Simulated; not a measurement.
# Single-point calculation, with input and output: Cu (part 1 of 2)

The run: single-point calculation of Cu (slab, 16 atoms in the cell). Method and program: DFT PBE+D3(BJ), scalar-relativistic, plane waves, PAW, no spin polarisation.

The structure derives from an entry of the Crystallography Open Database. It belongs to a series of runs on one base structure; here: the slab at its places in the relaxed adsorbed structure. Figures and captions count atoms from 1; the log counts them from 0 in places.

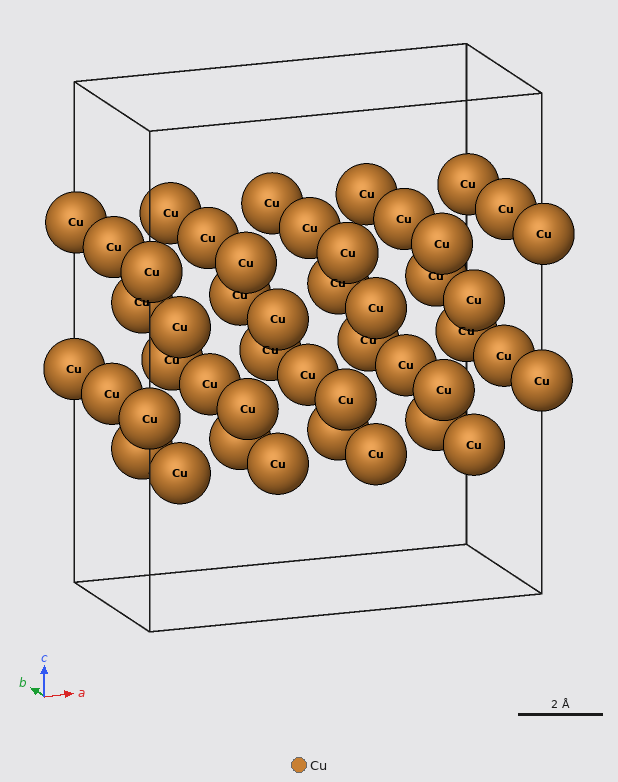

*The input geometry (spheres-only view of the 2 × 1 repeat of the cell, with the vacuum cut short, seen slightly off an axis). An atom can appear more than once, as a periodic image.*

### Input file
```yaml
crystal:
  lattice:
    - [5.0393684366, 0.0, 0.0]
    - [0.0, 5.0393684366, 0.0]
    - [0.0, 0.0, 25.0265573916]
  atoms:
    - { symbol: Cu, position: [0.25, 0.25, 0.3196604261] }
    - { symbol: Cu, position: [0.25, 0.75, 0.3196604261] }
    - { symbol: Cu, position: [0.75, 0.25, 0.3196604261] }
    - { symbol: Cu, position: [0.75, 0.75, 0.3196604261] }
    - { symbol: Cu, position: [0.5, 0.5, 0.3908522312] }
    - { symbol: Cu, position: [0.5, 0.0, 0.3908522312] }
    - { symbol: Cu, position: [0.0, 0.5, 0.3908522312] }
    - { symbol: Cu, position: [0.0, 0.0, 0.3908522312] }
    - { symbol: Cu, position: [0.7498763522, 0.7501233852, 0.4626548721] }
    - { symbol: Cu, position: [0.7498798662, 0.2501336741, 0.462655088] }
    - { symbol: Cu, position: [0.2498499803, 0.7490008075, 0.464439245] }
    - { symbol: Cu, position: [0.2498491445, 0.2490164944, 0.4644394635] }
    - { symbol: Cu, position: [0.0092751844, -0.0007840754, 0.5360448769] }
    - { symbol: Cu, position: [0.0088650899, 0.4992173449, 0.5360456403] }
    - { symbol: Cu, position: [0.4906670037, -0.0007506458, 0.5360243119] }
    - { symbol: Cu, position: [0.4902661522, 0.4992451514, 0.5360426931] }
basis:
  ecutwfc: 420
kpoints:
  mp_grid: { grid: [4, 4, 1] }
hamiltonian:
  xc: pbe
  dispersion: d3bj
scf:
  occupations: { method: gaussian, width: 0.1 }
output:
  forces: true
  eigenvalues: true
  write_density: true
  volumetric_format: npy
efield:
  axis: 3
  dipole_correction: true
  ramp_width: 0.04
```

Launched with:
```bash
dft run input.yaml --threads 4 --pin off --max-ram 10240MiB --backend cpu --events-out ev --progress --plain --runs-dir out
```

### Log
```
Engine: dft, aarch64-unknown-linux-gnu
Pseudopotentials: kind: paw
Pseudopotential: Cu, paw, valence charge 19, recommended cutoff 420 eV (normal), Cu.paw
Functional definition: PBE
  parameter kappa = 0.804
  parameter beta = 0.06672455060314922
  exchange = pbe_x(kappa = kappa, mu = beta*pi^2/3)
  correlation = pbe_c(beta = beta)
Crystal: 16 atoms, lattice volume = 635.555 Å³
Basis set: ecut = 420 eV, 12463 PW (Γ), exchange–correlation on 72×72×360 points (8 copies of the dense FFT grid, shifted against one another)
Bands: 183, of which v1, the nominal top of the filled ones, is band 152 counted from 1 (151 counted from 0)
Symmetry: 1 space group operations
Space group: P1 (ITA 1), of the structure as read, at distance tolerance 8.6e-5 Å
k-points: 10 of 16 (time reversal used)
Non-local potential: Cu, projectors of the file, l = 0: 3, l = 1: 2, l = 2: 3, l = 3: 1
PAW form: soft (Blöchl's): semilocal exchange-correlation on the pseudo side does not see the compensation charge
PAW one-centre angular grid: Cu, 590 points (default); XC on 64 Gauss nodes
Initial density: superposition of atomic densities (neutral atoms: chi_scale 0, normalization atom), corrected by the library's trained network
Initial wavefunctions: pseudopotential atomic-orbital guess
Functional: x = pbe(κ = 0.804, μ = 0.2195149727645171), c = pbe(β = 0.06672455060314922)
SCF iter   1: F=—  HF=-106004.372949 eV  |F-HF|=—  |Δ(HF+E_count)|=         —  Δρ=2.36e-3  dr2=1.87e-1  ethr=1.77e-3  p=-0.003 e·Å  D=-8.00e-4 V/Å  ΔV_dip=0.02 eV  dr2_dipole=1.04e-4  V_vac-E_F(+/−)=4.47/4.45 eV  ⟨swp⟩=9.5  Hψ=8193  notcnv=0  defer=102
efield: sawtooth ramp at fractional position 0.9079 (placed from the atoms, in the widest stretch of the axis that holds none; the zero of the levels goes with the place), width 0.0400; the density the first Hamiltonian is built on has a dipole p = -0.003 e·Å; the dipole correction subtracts the counter field D = -8.00e-4 V/Å, which shifts the + side's vacuum level by +0.02 eV against the − side's; the planar-averaged density in the ramp window peaks in size at 3.1e-5 e/Å³
preconditioner: auto → LDOS  [metal: Δε(μ)=0.007 eV  Ē_g=7.994 eV  σ=0.100 eV  W_gap=0.04  n_scr=138 (ndim 8)  ℏωp=19.5 eV  f_vac=0.659  D(μ)=9.08/eV (n_scr^D=48)  β→1.0]
SCF iter   2: F=—  HF=-106004.379811 eV  |F-HF|=—  |Δ(HF+E_count)|=   6.86e-3  Δρ=3.24e-3  dr2=4.56e-2  ethr=6.15e-5  p=-0.002 e·Å  D=-5.64e-4 V/Å  ΔV_dip=0.01 eV  dr2_dipole=1.71e-5  V_vac-E_F(+/−)=4.54/4.52 eV  ⟨swp⟩=2.0  Hψ=2984  notcnv=0  defer=189
SCF iter   3: F=—  HF=-106004.374184 eV  |F-HF|=—  |Δ(HF+E_count)|=   5.63e-3  Δρ=1.06e-3  dr2=6.42e-3  ethr=1.50e-5  p=-0.002 e·Å  D=-5.03e-4 V/Å  ΔV_dip=0.01 eV  dr2_dipole=1.63e-5  V_vac-E_F(+/−)=4.52/4.51 eV  ⟨swp⟩=2.0  Hψ=2467  notcnv=0  defer=189
SCF iter   4: F=—  HF=-106004.374444 eV  |F-HF|=—  |Δ(HF+E_count)|=   2.60e-4  Δρ=4.68e-4  dr2=4.46e-3  ethr=2.11e-6  p=-0.002 e·Å  D=-5.09e-4 V/Å  ΔV_dip=0.01 eV  dr2_dipole=1.58e-7  V_vac-E_F(+/−)=4.53/4.52 eV  ⟨swp⟩=2.2  Hψ=2451  notcnv=0  defer=189
SCF iter   5: F=—  HF=-106004.374618 eV  |F-HF|=—  |Δ(HF+E_count)|=   1.74e-4  Δρ=4.98e-4  dr2=1.68e-3  ethr=1.47e-6  p=-0.001 e·Å  D=-3.59e-4 V/Å  ΔV_dip=0.01 eV  dr2_dipole=1.03e-5  V_vac-E_F(+/−)=4.54/4.53 eV  ⟨swp⟩=2.0  Hψ=2362  notcnv=0  defer=189
SCF iter   6: F=—  HF=-106004.374472 eV  |F-HF|=—  |Δ(HF+E_count)|=   1.47e-4  Δρ=9.66e-5  dr2=6.58e-5  ethr=5.54e-7  p=-0.001 e·Å  D=-3.90e-4 V/Å  ΔV_dip=0.01 eV  dr2_dipole=1.16e-7  V_vac-E_F(+/−)=4.55/4.54 eV  ⟨swp⟩=2.0  Hψ=2391  notcnv=0  defer=189
SCF iter   7: F=—  HF=-106004.374639 eV  |F-HF|=—  |Δ(HF+E_count)|=   1.67e-4  Δρ=1.24e-4  dr2=6.09e-5  ethr=2.16e-8  p=-0.001 e·Å  D=-3.68e-4 V/Å  ΔV_dip=0.01 eV  dr2_dipole=3.64e-7  V_vac-E_F(+/−)=4.55/4.54 eV  ⟨swp⟩=3.0  Hψ=3786  notcnv=0  defer=189
SCF iter   8: F=—  HF=-106004.374640 eV  |F-HF|=—  |Δ(HF+E_count)|=   1.43e-6  Δρ=3.55e-5  dr2=6.88e-6  ethr=2.00e-8  p=-0.001 e·Å  D=-3.51e-4 V/Å  ΔV_dip=0.01 eV  dr2_dipole=3.62e-7  V_vac-E_F(+/−)=4.55/4.54 eV  ⟨swp⟩=2.0  Hψ=2426  notcnv=0  defer=189
SCF iter   9: F=—  HF=-106004.374644 eV  |F-HF|=—  |Δ(HF+E_count)|=   3.66e-6  Δρ=1.93e-5  dr2=2.11e-6  ethr=2.26e-9  p=-0.001 e·Å  D=-3.48e-4 V/Å  ΔV_dip=0.01 eV  dr2_dipole=6.21e-8  V_vac-E_F(+/−)=4.55/4.54 eV  ⟨swp⟩=2.0  Hψ=2406  notcnv=0  defer=189
SCF iter  10: F=—  HF=-106004.374643 eV  |F-HF|=—  |Δ(HF+E_count)|=   3.20e-7  Δρ=8.80e-6  dr2=5.93e-7  ethr=6.93e-10  p=-0.001 e·Å  D=-3.43e-4 V/Å  ΔV_dip=0.01 eV  dr2_dipole=4.55e-8  V_vac-E_F(+/−)=4.55/4.55 eV  ⟨swp⟩=2.0  Hψ=2408  notcnv=0  defer=189
SCF iter  11: F=—  HF=-106004.374643 eV  |F-HF|=—  |Δ(HF+E_count)|=   2.38e-7  Δρ=3.22e-6  dr2=1.01e-7  ethr=1.95e-10  p=-0.001 e·Å  D=-3.37e-4 V/Å  ΔV_dip=0.01 eV  dr2_dipole=7.97e-9  V_vac-E_F(+/−)=4.55/4.55 eV  ⟨swp⟩=2.0  Hψ=2432  notcnv=0  defer=189
SCF iter  12: F=-106004.374644 eV  HF=-106004.374644 eV  |F-HF|=2.15e-7  |Δ(HF+E_count)|=   4.84e-7  Δρ=2.91e-6  dr2=4.91e-8  ethr=3.29e-11  p=-0.001 e·Å  D=-3.32e-4 V/Å  ΔV_dip=0.01 eV  dr2_dipole=2.72e-9  V_vac-E_F(+/−)=4.55/4.55 eV  ⟨swp⟩=19.3  Hψ=10538  notcnv=0
SCF 1 converged in 12 iterations: F = -106004.374644 eV  dr2 = 4.91e-8
  greatest PAW one-centre occupation: 1.000 electrons in one spin orbital (limit 2), on the Cu atom at site 13 (counted from 0), in its partial waves of l = 0
```

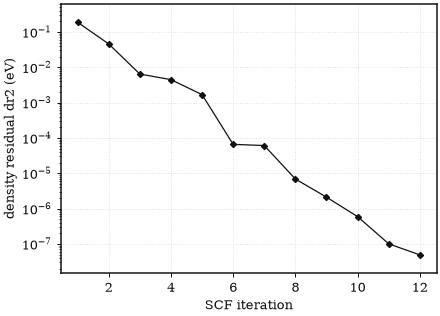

*Convergence of the self-consistent field: density residual dr2 against the SCF iteration.*

The residual falls at every step.

```
SCF converged after 12 iterations
Free energy (F): -106004.374644 eV
Harris-Foulkes:  -106004.374644 eV  (|F-HF|=2.15e-7)
Internal energy: -106004.324209 eV  (E = F + TS)
E sigma→0 (E₀):  -106004.349426 eV
Entropy (-TS):   -0.050435 eV (-3.152 meV/atom)
Fermi energy:    1.830753 eV
Dipole field:    D = -0.000293 V/Å  (p = -0.001029 e·Å, saw-weighted, corrected)
Work function:   Φ+ = 4.5537 eV   Φ− = 4.5464 eV
Levels:          The Fermi level and band energies are counted from a zero that moves with the ramp; work functions are not
--- Per-component energies (eV) ---
  E_band       = -10247.794293
  E_kinetic    = 4797.650356
  E_local      = -772347.193604  (includes V_loc(G=0)·N_el)
  E_nonlocal   = 6259.173499
  E_hartree    = 380073.187666
  E_xc         = -1424.213103
  E_vxc        = -1837.013453  (∫ρ·V_xc dr)
  E_paw        = -26626.222927  (= ΣΔE_a)
  E_vpaw       = -7266.831644  (= ΣTr[D̂ρ^β])
  E_aug_tail   = 0.004131  (compensation charges beyond the density's cutoff)
  E_efield     = 0.000000  (sawtooth field / dipole correction)
  E_vefield    = -0.000731  (∫n·V_field dr)
  E_ewald      = 303269.951117
  E_disp       = -6.661344  (pairwise vdW)
  E_smearing   = -0.050435  (= −TS)
  E_closure    = -0.000000  (closes the sum)
  Σ components = -106004.374644   (vs F -106004.374644, Δ=0.00e0)
--- Forces (eV/Å), atoms counted from 1 ---
  atom   1  Cu    -0.00004593    -0.00011800     0.05617140
  atom   2  Cu    -0.00004899    -0.00010657     0.05617085
  atom   3  Cu    -0.00004556    -0.00017072     0.05622008
  atom   4  Cu    -0.00004216    -0.00016854     0.05622013
  atom   5  Cu    -0.05969440    -0.00323744    -0.05444547
  atom   6  Cu    -0.05971814    -0.00320450    -0.05421465
  atom   7  Cu     0.05743319    -0.00323733    -0.05448608
  atom   8  Cu     0.05742220    -0.00323958    -0.05436378
  atom   9  Cu     0.00002319    -0.00713251     0.45297639
  atom  10  Cu    -0.00015179    -0.00731766     0.45293146
  atom  11  Cu     0.00052225     0.00973922    -0.12700551
  atom  12  Cu     0.00060541     0.00959922    -0.12707642
  atom  13  Cu    -0.51425170     0.00223915    -0.16492074
  atom  14  Cu    -0.51181828     0.00223037    -0.16604994
  atom  15  Cu     0.51402454     0.00197810    -0.16378062
  atom  16  Cu     0.51578663     0.00214653    -0.16438604
  max |Σ_I F_I| component: 3.89e-5 eV/Å
--- Band table (eV; the first three rows and the last of 10) ---
  k-point 0: bands = ["-110.8648", "-110.8579", "-110.8563", "-110.8547", "-110.8547", "-110.8492", "-110.8258", "-110.8206", "-110.3810", "-110.3754", "-110.3734", "-110.3678", "-110.3650", "-110.3594", "-110.3586", "-110.3530", "-68.2800", "-68.2769", "-68.2765", "-68.2735", "-68.2692", "-68.2660", "-68.2481", "-68.2420", "-68.2350", "-68.2166", "-68.2122", "-68.2109", "-68.2106", "-68.2083", "-68.2055", "-68.2047", "-68.1963", "-68.1962", "-68.1959", "-68.1802", "-68.1799", "-68.1754", "-68.1738", "-68.1664",
      "-67.8057", "-67.8049", "-67.7994", "-67.7985", "-67.7955", "-67.7899", "-67.7891", "-67.7828", "-67.7401", "-67.7391", "-67.7342", "-67.7334", "-67.7313", "-67.7262", "-67.7249", "-67.7237", "-67.7232", "-67.7201", "-67.7190", "-67.7177", "-67.7144", "-67.7091", "-67.7069", "-67.7021", "-7.1892", "-5.4978", "-3.5241", "-3.2548", "-3.2535", "-3.2264", "-3.2231", "-3.0885", "-2.9637", "-2.9358", "-2.5733", "-2.5535", "-2.5256", "-2.5221", "-2.5107", "-2.4777",
      "-2.4525", "-2.1490", "-2.1367", "-2.0613", "-1.8044", "-1.8018", "-1.5126", "-1.4995", "-1.4991", "-1.4817", "-1.4766", "-1.3171", "-1.2602", "-1.2504", "-1.2492", "-1.2450", "-1.1065", "-1.1052", "-1.0945", "-1.0933", "-1.0624", "-1.0592", "-1.0046", "-1.0034", "-0.9959", "-0.9854", "-0.7905", "-0.7865", "-0.6463", "-0.6025", "-0.5920", "-0.5909", "-0.5902", "-0.5622", "-0.5199", "-0.4934", "-0.3727", "-0.2981", "-0.1499", "-0.1388",
      "-0.0571", "-0.0391", "-0.0346", "-0.0326", "-0.0312", "0.0184", "0.0280", "0.0427", "0.0473", "0.0666", "0.0724", "0.1134", "0.1166", "0.2030", "0.2063", "0.2616", "0.2617", "0.2631", "0.2641", "0.3275", "0.3395", "0.3578", "0.3596", "0.3608", "0.3841", "0.7697", "0.7921", "1.2643", "1.4945", "1.4975", "1.4983", "1.5004", "1.8031", "1.8031", "1.8178", "1.8247", "2.8127", "4.3743", "4.3776", "5.2648",
      "5.2718", "5.2879", "5.2879", "6.1622", "6.2152", "6.6383", "6.6384", "6.9477", "7.5574", "7.8564", "7.8580", "7.8947", "7.8980", "8.8061", "9.4761", "9.4770", "9.5197", "9.5332", "9.5359", "10.3141", "10.3146", "10.3225", "10.3247"]
```

Timing: the PBE+D3(BJ) single point behind this (16 atoms in its input) needed 46 s of wall time on 4 threads of Arm Neoverse V1, with a peak memory of 2.5 GiB. The host was shared with other jobs. The program was a development build.
